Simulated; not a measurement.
**Geometry relaxation of W12H2N (part 1 of 3)**

System: W12H2N (slab, 15 atoms in the cell).
Method: DFT PBE+D3(BJ), scalar-relativistic, plane waves, PAW, spin-polarised.

The structure derives from an entry of the Crystallography Open Database. The input holds or restrains some coordinates. Forces given for the steps count only the free coordinates. It belongs to a series of runs on one base structure; here: 1 NH2 a cell, anchor, over a top W site. Figures and captions count atoms from 1; the log counts them from 0 in places.

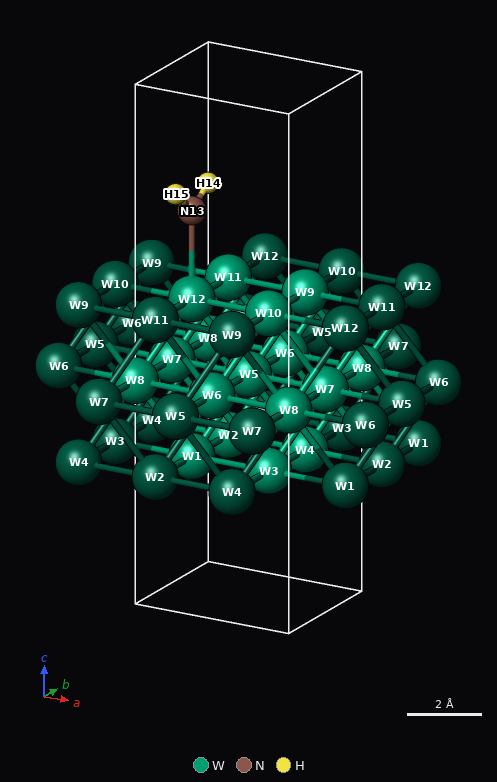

*The input geometry (ball-and-stick view of the cell of the calculation, with the vacuum cut short, seen slightly off an axis; neighbours outside the cell are drawn fainter; atoms are numbered from 1 in the order of the input). An atom can appear more than once, as a periodic image.*

Input:
```yaml
crystal:
  lattice:
    - [5.4721979647, 0.0, 0.0]
    - [-1.8240659882, 5.1592377184, 0.0]
    - [0.0, 0.0, 23.0818822519]
  atoms:
    - { symbol: W, position: [0.25, 0.25, 0.3465921848] }
    - { symbol: W, position: [0.25, 0.75, 0.3465921848] }
    - { symbol: W, position: [0.75, 0.25, 0.3465921848] }
    - { symbol: W, position: [0.75, 0.75, 0.3465921848] }
    - { symbol: W, position: [0.5, 0.5, 0.4412746577] }
    - { symbol: W, position: [0.5, 0.0, 0.4412746577] }
    - { symbol: W, position: [0.0, 0.5, 0.4412746577] }
    - { symbol: W, position: [0.0, 0.0, 0.4412746577] }
    - { symbol: W, position: [0.75, 0.75, 0.5359277264] }
    - { symbol: W, position: [0.75, 0.25, 0.5359277264] }
    - { symbol: W, position: [0.25, 0.75, 0.5359277264] }
    - { symbol: W, position: [0.25, 0.25, 0.5359277264] }
    - { symbol: "N", position: [0.25, 0.25, 0.6416383428], spin: 1.0 }
    - { symbol: H, position: [0.2809517983, 0.4062920841, 0.6682328517] }
    - { symbol: H, position: [0.2190482017, 0.0937079159, 0.6682328517] }
basis:
  ecutwfc: 420
kpoints:
  mp_grid: { grid: [4, 4, 1] }
hamiltonian:
  xc: pbe
  dispersion: d3bj
scf:
  occupations: { method: gaussian, width: 0.1 }
output:
  forces: true
  eigenvalues: true
  populations: true
  write_density: true
  write_potential: true
  elf: true
  volumetric_format: npy
magnetization:
  spin_polarized: true
relax:
  adjacent_minimum: "off"
  f_tol: 0.04
  max_steps: 100
  constraints: [{ sites: [0, 1, 2, 3] }]
efield:
  axis: 3
  dipole_correction: true
  ramp_width: 0.04
```

Launched with:
```bash
dft run input.yaml --threads 8 --pin off --max-ram 20480MiB --backend cpu --events-out ev --progress --plain --runs-dir out
```

What the program printed:
```
Engine: dft, x86_64-unknown-linux-gnu
Pseudopotentials: kind: paw
Pseudopotential: W, paw, valence charge 14, recommended cutoff 420 eV (normal), W.paw
Pseudopotential: N, paw, valence charge 5, recommended cutoff 420 eV (normal), N.paw
Pseudopotential: H, paw, valence charge 1, recommended cutoff 420 eV (normal), H.paw
Functional definition: PBE
  parameter kappa = 0.804
  parameter beta = 0.06672455060314922
  exchange = pbe_x(kappa = kappa, mu = beta*pi^2/3)
  correlation = pbe_c(beta = beta)
Crystal: 15 atoms, lattice volume = 651.656 Å³
Basis set: ecut = 420 eV, 12729 PW (Γ), exchange–correlation on 80×80×320 points (8 copies of the dense FFT grid, shifted against one another)
Bands: 106, of which v1, the nominal top of the filled ones, is band 88 counted from 1 (87 counted from 0)
Symmetry: 2 space group operations
k-points: 10 of 16
Non-local potential: W, projectors of the file, l = 0: 3, l = 1: 2, l = 2: 2, l = 3: 1
Non-local potential: N, projectors of the file, l = 0: 2, l = 1: 2, l = 2: 1
Non-local potential: H, projectors of the file, l = 0: 2, l = 1: 1
PAW form: soft (Blöchl's): semilocal exchange-correlation on the pseudo side does not see the compensation charge
PAW one-centre angular grid: W, 590 points (default); XC on 64 Gauss nodes
PAW one-centre angular grid: N, 110 points (default); XC on 64 Gauss nodes
PAW one-centre angular grid: H, 110 points (default); XC on 64 Gauss nodes
Initial density: superposition of atomic densities (neutral atoms: chi_scale 0, normalization atom)
Starting moments: Σ|m| = 1 μB on 1 of 15 sites
Initial wavefunctions: pseudopotential atomic-orbital guess
Functional: x = pbe(κ = 0.804, μ = 0.2195149727645171), c = pbe(β = 0.06672455060314922)
SCF iter   1: F=—  HF=-125028.594906 eV  |F-HF|=—  |Δ(HF+E_count)|=         —  Δρ=2.39e-2 (↑2.04e-2 ↓2.39e-2)  dr2=4.40e1  dr2_m=1.74e-1  M=0.677 μB ∫|m|=0.921 μB  β_m=0.93  ethr=3.10e-3  p=0.000 e·Å  D=2.65e-7 V/Å  ΔV_dip=-0.00 eV  dr2_dipole=6.45e-1  V_vac-E_F(+/−)=6.93/6.93 eV  ⟨swp⟩=8.8  Hψ=10594  notcnv=0
Mixer restart at iter 1: flushing history
efield: sawtooth ramp at fractional position 0.9874 (placed from the atoms, in the widest stretch of the axis that holds none; the zero of the levels goes with the place), width 0.0400; the density the first Hamiltonian is built on has a dipole p = 0.000 e·Å; the dipole correction subtracts the counter field D = 2.65e-7 V/Å, which shifts the + side's vacuum level by -0.00 eV against the − side's; the planar-averaged density in the ramp window peaks in size at 4.8e-7 e/Å³
preconditioner: auto → LDOS  [metal: Δε(μ)=0.006 eV  Ē_g=5.301 eV  σ=0.100 eV  W_gap=0.04  n_scr=108 (ndim 8)  ℏωp=12.9 eV  f_vac=0.581  D(μ)=11.51/eV (n_scr^D=66)]
spin=Collinear: LDOS preconditioning applied to the charge; magnetization (m = ρ↑ − ρ↓) channel mixes plain (no charge-response kernel on spin).
SCF iter   2: F=—  HF=-125027.621425 eV  |F-HF|=—  |Δ(HF+E_count)|=   9.73e-1  Δρ=1.37e-2 (↑1.33e-2 ↓1.37e-2)  dr2=1.47e1  dr2_m=8.36e-3  M=0.640 μB ∫|m|=0.990 μB  β_m=0.46  ethr=3.10e-3  p=0.123 e·Å  D=3.41e-2 V/Å  ΔV_dip=-0.79 eV  dr2_dipole=2.36e-1  V_vac-E_F(+/−)=5.54/6.33 eV  ⟨swp⟩=3.0  Hψ=3995  notcnv=0  defer=169
density mixer auto → msr1: a metal under ldos (density of states about μ 1.47 of a free-electron gas's, 108 screened modes)
SCF iter   3: F=—  HF=-125027.485014 eV  |F-HF|=—  |Δ(HF+E_count)|=   1.36e-1  Δρ=6.76e-3 (↑6.76e-3 ↓6.06e-3)  dr2=7.96e-1  dr2_m=8.21e-2  M=0.394 μB ∫|m|=0.853 μB  β_m=0.66  ethr=3.10e-3  p=0.251 e·Å  D=6.98e-2 V/Å  ΔV_dip=-1.61 eV  dr2_dipole=1.78e-2  V_vac-E_F(+/−)=3.86/5.47 eV  ⟨swp⟩=3.6  Hψ=4001  notcnv=0  defer=171
SCF iter   4: F=—  HF=-125027.583530 eV  |F-HF|=—  |Δ(HF+E_count)|=   9.85e-2  Δρ=3.89e-3 (↑2.09e-3 ↓3.89e-3)  dr2=1.71e-1  dr2_m=3.93e-2  M=0.252 μB ∫|m|=0.574 μB  β_m=0.69  ethr=4.55e-4  p=0.163 e·Å  D=4.54e-2 V/Å  ΔV_dip=-1.05 eV  dr2_dipole=1.20e-2  V_vac-E_F(+/−)=4.00/5.04 eV  ⟨swp⟩=2.8  Hψ=3545  notcnv=0  defer=186
SCF iter   5: F=—  HF=-125027.655000 eV  |F-HF|=—  |Δ(HF+E_count)|=         —  Δρ=3.04e-3 (↑2.17e-3 ↓3.04e-3)  dr2=5.09e-2  dr2_m=3.71e-2  M=0.151 μB ∫|m|=0.397 μB  β_m=0.69  ethr=9.80e-5  p=0.163 e·Å  D=4.54e-2 V/Å  ΔV_dip=-1.05 eV  dr2_dipole=1.66e-2  V_vac-E_F(+/−)=3.94/4.99 eV  ⟨swp⟩=2.5  Hψ=3158  notcnv=0  defer=190
SCF iter   6: F=—  HF=-125027.661670 eV  |F-HF|=—  |Δ(HF+E_count)|=   6.67e-3  Δρ=1.60e-3 (↑1.59e-3 ↓1.60e-3)  dr2=1.24e-2  dr2_m=1.36e-2  M=0.108 μB ∫|m|=0.278 μB  β_m=0.84  ethr=2.91e-5  p=0.141 e·Å  D=3.91e-2 V/Å  ΔV_dip=-0.90 eV  dr2_dipole=4.71e-3  V_vac-E_F(+/−)=4.03/4.93 eV  ⟨swp⟩=2.6  Hψ=3393  notcnv=0  defer=185
SCF iter   7: F=—  HF=-125027.668622 eV  |F-HF|=—  |Δ(HF+E_count)|=   6.95e-3  Δρ=7.25e-4 (↑7.25e-4 ↓6.05e-4)  dr2=2.25e-2  dr2_m=1.38e-3  M=0.049 μB ∫|m|=0.118 μB  β_m=0.71  ethr=7.09e-6  p=0.111 e·Å  D=3.07e-2 V/Å  ΔV_dip=-0.71 eV  dr2_dipole=4.75e-4  V_vac-E_F(+/−)=4.19/4.89 eV  ⟨swp⟩=3.0  Hψ=3757  notcnv=0  defer=187
SCF iter   8: F=—  HF=-125027.666710 eV  |F-HF|=—  |Δ(HF+E_count)|=   1.91e-3  Δρ=3.53e-4 (↑3.53e-4 ↓2.05e-4)  dr2=1.93e-3  dr2_m=3.62e-4  M=0.032 μB ∫|m|=0.073 μB  β_m=0.86  ethr=7.09e-6  p=0.106 e·Å  D=2.95e-2 V/Å  ΔV_dip=-0.68 eV  dr2_dipole=7.79e-4  V_vac-E_F(+/−)=4.20/4.88 eV  ⟨swp⟩=2.0  Hψ=3020  notcnv=0  defer=188
SCF iter   9: F=—  HF=-125027.667096 eV  |F-HF|=—  |Δ(HF+E_count)|=   3.86e-4  Δρ=1.86e-4 (↑1.48e-4 ↓1.86e-4)  dr2=1.27e-3  dr2_m=7.53e-6  M=0.012 μB ∫|m|=0.024 μB  β_m=0.76  ethr=1.10e-6  p=0.114 e·Å  D=3.16e-2 V/Å  ΔV_dip=-0.73 eV  dr2_dipole=4.23e-5  V_vac-E_F(+/−)=4.16/4.89 eV  ⟨swp⟩=2.8  Hψ=3323  notcnv=0  defer=188
SCF iter  10: F=—  HF=-125027.667133 eV  |F-HF|=—  |Δ(HF+E_count)|=   3.69e-5  Δρ=8.24e-5 (↑6.98e-5 ↓8.24e-5)  dr2=2.52e-4  dr2_m=4.38e-6  M=0.009 μB ∫|m|=0.017 μB  β_m=0.68  ethr=7.28e-7  p=0.114 e·Å  D=3.16e-2 V/Å  ΔV_dip=-0.73 eV  dr2_dipole=2.57e-5  V_vac-E_F(+/−)=4.17/4.89 eV  ⟨swp⟩=2.1  Hψ=3095  notcnv=0  defer=188
SCF iter  11: F=—  HF=-125027.667168 eV  |F-HF|=—  |Δ(HF+E_count)|=   3.56e-5  Δρ=2.60e-5 (↑2.60e-5 ↓2.60e-5)  dr2=5.00e-6  dr2_m=3.07e-6  M=0.008 μB ∫|m|=0.015 μB  β_m=0.81  ethr=1.44e-7  p=0.113 e·Å  D=3.13e-2 V/Å  ΔV_dip=-0.72 eV  dr2_dipole=1.40e-7  V_vac-E_F(+/−)=4.17/4.89 eV  ⟨swp⟩=2.3  Hψ=2975  notcnv=0  defer=188
SCF iter  12: F=—  HF=-125027.667178 eV  |F-HF|=—  |Δ(HF+E_count)|=   1.02e-5  Δρ=1.17e-5 (↑1.17e-5 ↓1.12e-5)  dr2=3.00e-6  dr2_m=5.34e-7  M=0.004 μB ∫|m|=0.007 μB  β_m=0.78  ethr=2.86e-9  p=0.113 e·Å  D=3.13e-2 V/Å  ΔV_dip=-0.72 eV  dr2_dipole=2.95e-7  V_vac-E_F(+/−)=4.17/4.89 eV  ⟨swp⟩=3.1  Hψ=4282  notcnv=0  defer=188
SCF iter  13: F=—  HF=-125027.667180 eV  |F-HF|=—  |Δ(HF+E_count)|=   1.93e-6  Δρ=6.86e-6 (↑6.86e-6 ↓5.89e-6)  dr2=1.14e-6  dr2_m=1.81e-7  M=0.003 μB ∫|m|=0.004 μB  β_m=0.78  ethr=1.72e-9  p=0.113 e·Å  D=3.13e-2 V/Å  ΔV_dip=-0.72 eV  dr2_dipole=3.21e-7  V_vac-E_F(+/−)=4.17/4.89 eV  ⟨swp⟩=22.8  Hψ=21937  notcnv=0
SCF iter  14: F=-125027.667181 eV  HF=-125027.667181 eV  |F-HF|=2.06e-8  |Δ(HF+E_count)|=   7.68e-7  Δρ=3.37e-6 (↑3.02e-6 ↓3.37e-6)  dr2=1.57e-7  dr2_m=4.18e-8  M=0.001 μB ∫|m|=0.002 μB  ethr=6.49e-10  p=0.113 e·Å  D=3.13e-2 V/Å  ΔV_dip=-0.72 eV  dr2_dipole=1.95e-8  V_vac-E_F(+/−)=4.17/4.89 eV  ⟨swp⟩=12.5  Hψ=16445  notcnv=0
WARN: the starting moments were not kept: the SCF closed with an absolute magnetisation of 2.0e-3 μB, where they sum to 1 μB in size (1 site). That is at most 0.1 of that sum. Measured as dr2_m measures the in/out step, that magnetisation stands 9.9e-8 eV from none, at or under the dr2_threshold of 4.0e-5 eV: it is no larger than a step whose dr2_m would equal this threshold. The system may hold no moment; this SCF shows only that its start led to no more than that. To try another start: raise the starting moments (crystal.atoms[].spin, magnetization.per_species, magnetization.initial_magnetization, or on a non-collinear deck that types none of these the spinor_matrix: blocks that start its atoms; where the total moment is fixed, keep their sum and leave initial_magnetization as it is; typed ones take the place of any that the run laid by itself, positive ones on a crystal's lanthanoids without a Hubbard term where scf.initial_density.shell_occupations: [] is typed) or, if the notice of its spin-set hold's release reads "site moments contracting" or "site moments show no strong build", lengthen the hold (scf.mixing.spin_hold: { on: { confirm: 4 } }). Each may lead to a state that holds a moment. A second SCF, from the converged charge density, with the starting moments and any scf.initial_density.shell_occupations laid on it anew, would have followed, and was not run: the deck does not ask for one (magnetization.retry_lost_moments is false, the default). To let it run, set magnetization.retry_lost_moments: true and run the deck again, where that key's refused combinations let it; where memory then withholds it, that run's warning says so.
SCF 1 converged in 14 iterations: F = -125027.667181 eV  dr2 = 1.57e-7
  greatest PAW one-centre occupation: 1.000 electrons in one spin orbital (limit 2), on the W atom at site 11 (counted from 0), in its partial waves of l = 0
relax step   1: F+E_penalty+E_count = -125027.66718117 eV  Δ(F+E_penalty+E_count) = +0.000e0 eV  max|allowed force component| = 3.842e0 eV/Å  Δτ_max = 0.0000 Å  (14 SCF iters, dr2 threshold 4.00e-5 eV, accepted)
Initial density: handed on by an earlier stage of this run
Starting moments: Σ|m| = 1 μB on 1 of 15 sites; this step starts from the density that it was given
Initial wavefunctions: those handed on with the density
iter 1 solved again at ethr=4.11e-4 eV; its pass at ethr=3.10e-3 eV (dr2=7.18e-1 eV) is discarded
SCF iter   1: F=—  HF=-125028.586257 eV  |F-HF|=—  |Δ(HF+E_count)|=         —  Δρ=3.81e-3 (↑3.55e-3 ↓3.81e-3)  dr2=6.80e-1  dr2_m=5.69e-3  M=0.001 μB ∫|m|=0.020 μB  β_m=0.30  ethr=4.11e-4  p=0.113 e·Å  D=3.13e-2 V/Å  ΔV_dip=-0.72 eV  dr2_dipole=1.83e-1  V_vac-E_F(+/−)=4.13/4.85 eV  ⟨swp⟩=2.0  Hψ=7405  notcnv=0  defer=154
efield: sawtooth ramp at fractional position 0.9874 (handed on by an earlier solve), width 0.0400; the density the first Hamiltonian is built on has a dipole p = 0.113 e·Å; the dipole correction subtracts the counter field D = 3.13e-2 V/Å, which shifts the + side's vacuum level by -0.72 eV against the − side's; the planar-averaged density in the ramp window peaks in size at 1.9e-6 e/Å³
preconditioner: auto → LDOS  [metal: Δε(μ)=0.058 eV  Ē_g=4.945 eV  σ=0.100 eV  W_gap=0.32  n_scr=108 (ndim 8)  ℏωp=12.9 eV  f_vac=0.596  D(μ)=8.03/eV (n_scr^D=44)]
spin=Collinear: LDOS preconditioning applied to the charge; magnetization (m = ρ↑ − ρ↓) channel mixes plain (no charge-response kernel on spin).
SCF iter   2: F=—  HF=-125028.524136 eV  |F-HF|=—  |Δ(HF+E_count)|=   6.21e-2  Δρ=2.42e-3 (↑2.29e-3 ↓2.42e-3)  dr2=2.15e-1  dr2_m=3.14e-3  M=0.000 μB ∫|m|=0.016 μB  β_m=0.49  ethr=3.89e-4  p=0.147 e·Å  D=4.08e-2 V/Å  ΔV_dip=-0.94 eV  dr2_dipole=6.09e-2  V_vac-E_F(+/−)=3.92/4.86 eV  ⟨swp⟩=1.9  Hψ=2607  notcnv=0  defer=170
density mixer auto → msr1: a metal under ldos (density of states about μ 1.50 of a free-electron gas's, 108 screened modes)
SCF iter   3: F=—  HF=-125028.500828 eV  |F-HF|=—  |Δ(HF+E_count)|=   2.33e-2  Δρ=6.25e-4 (↑6.11e-4 ↓6.25e-4)  dr2=7.34e-3  dr2_m=3.90e-4  M=0.000 μB ∫|m|=0.006 μB  β_m=0.53  ethr=1.23e-4  p=0.189 e·Å  D=5.26e-2 V/Å  ΔV_dip=-1.21 eV  dr2_dipole=7.66e-5  V_vac-E_F(+/−)=3.66/4.87 eV  ⟨swp⟩=2.0  Hψ=2887  notcnv=0  defer=178
SCF iter   4: F=—  HF=-125028.502203 eV  |F-HF|=—  |Δ(HF+E_count)|=   1.37e-3  Δρ=2.17e-4 (↑2.17e-4 ↓2.14e-4)  dr2=1.76e-3  dr2_m=5.10e-5  M=0.000 μB ∫|m|=0.003 μB  β_m=0.60  ethr=4.20e-6  p=0.194 e·Å  D=5.39e-2 V/Å  ΔV_dip=-1.25 eV  dr2_dipole=3.89e-4  V_vac-E_F(+/−)=3.62/4.87 eV  ⟨swp⟩=2.0  Hψ=3024  notcnv=0  defer=180
SCF iter   5: F=—  HF=-125028.502878 eV  |F-HF|=—  |Δ(HF+E_count)|=   6.75e-4  Δρ=8.92e-5 (↑8.92e-5 ↓8.36e-5)  dr2=4.19e-4  dr2_m=5.22e-6  M=0.000 μB ∫|m|=0.001 μB  β_m=0.55  ethr=1.00e-6  p=0.192 e·Å  D=5.34e-2 V/Å  ΔV_dip=-1.23 eV  dr2_dipole=5.55e-5  V_vac-E_F(+/−)=3.63/4.87 eV  ⟨swp⟩=2.1  Hψ=2960  notcnv=0  defer=180
SCF iter   6: F=-125028.502940 eV  HF=-125028.502958 eV  |F-HF|=1.77e-5  |Δ(HF+E_count)|=   7.99e-5  Δρ=2.33e-5 (↑2.29e-5 ↓2.33e-5)  dr2=3.09e-5  dr2_m=1.37e-7  M=0.000 μB ∫|m|=0.001 μB  ethr=5.71e-8  p=0.192 e·Å  D=5.32e-2 V/Å  ΔV_dip=-1.23 eV  dr2_dipole=4.99e-6  V_vac-E_F(+/−)=3.64/4.86 eV  ⟨swp⟩=24.4  Hψ=24420  notcnv=0
the starting moments were not kept: the SCF closed with an absolute magnetisation of 5.8e-4 μB, where they sum to 1 μB in size (1 site). That is at most 0.1 of that sum. Measured as dr2_m measures the in/out step, that magnetisation stands 5.0e-8 eV from none, at or under the dr2_threshold of 1.0e-4 eV: it is no larger than a step whose dr2_m would equal this threshold.
SCF 2 converged in 6 iterations: F = -125028.502940 eV  dr2 = 3.09e-5
relax step   2: F+E_penalty+E_count = -125028.50294012 eV  Δ(F+E_penalty+E_count) = -8.358e-1 eV  max|allowed force component| = 2.604e0 eV/Å  Δτ_max = 0.1950 Å  (6 SCF iters, dr2 threshold 1.00e-4 eV, accepted)
[... from here on the SCF iterations and repeated set-up lines of each step are left out, up to the last step ...]
SCF 3 converged in 10 iterations: F = -125028.781878 eV  dr2 = 1.06e-5
relax step   3: F+E_penalty+E_count = -125028.78187770 eV  Δ(F+E_penalty+E_count) = -2.789e-1 eV  max|allowed force component| = 2.642e0 eV/Å  Δτ_max = 0.1914 Å  (10 SCF iters, dr2 threshold 1.00e-4 eV, accepted)
SCF 4 converged in 7 iterations: F = -125028.903355 eV  dr2 = 5.91e-6
relax step   4: F+E_penalty+E_count = -125028.90335466 eV  Δ(F+E_penalty+E_count) = -1.215e-1 eV  max|allowed force component| = 1.088e0 eV/Å  Δτ_max = 0.1950 Å  (7 SCF iters, dr2 threshold 1.00e-4 eV, accepted)
SCF 5 converged in 6 iterations: F = -125028.934217 eV  dr2 = 9.77e-6
relax step   5: F+E_penalty+E_count = -125028.93421727 eV  Δ(F+E_penalty+E_count) = -3.086e-2 eV  max|allowed force component| = 1.031e0 eV/Å  Δτ_max = 0.1974 Å  (6 SCF iters, dr2 threshold 1.00e-4 eV, accepted)
SCF 6 converged in 6 iterations: F = -125028.950580 eV  dr2 = 1.17e-5
relax step   6: F+E_penalty+E_count = -125028.95058018 eV  Δ(F+E_penalty+E_count) = -1.636e-2 eV  max|allowed force component| = 1.554e0 eV/Å  Δτ_max = 0.1734 Å  (6 SCF iters, dr2 threshold 1.00e-4 eV, accepted)
SCF 7 converged in 7 iterations: F = -125028.982457 eV  dr2 = 2.86e-7
relax step   7: F+E_penalty+E_count = -125028.98245678 eV  Δ(F+E_penalty+E_count) = -3.188e-2 eV  max|allowed force component| = 1.387e-1 eV/Å  Δτ_max = 0.0617 Å  (7 SCF iters, dr2 threshold 1.00e-4 eV, accepted)
SCF 8 converged in 9 iterations: F = -125028.984189 eV  dr2 = 1.82e-9
relax step   8: F+E_penalty+E_count = -125028.98418891 eV  Δ(F+E_penalty+E_count) = -1.732e-3 eV  max|allowed force component| = 4.711e-2 eV/Å  Δτ_max = 0.0222 Å  (9 SCF iters, accepted)
```

Time and hardware: the PBE+D3(BJ) relaxation behind this (15 atoms in its input) took 2.8 min on 8 threads of Intel Xeon Platinum 8375C (Ice Lake), with a peak memory of 3.2 GiB. The host was shared, and the program was a development build.
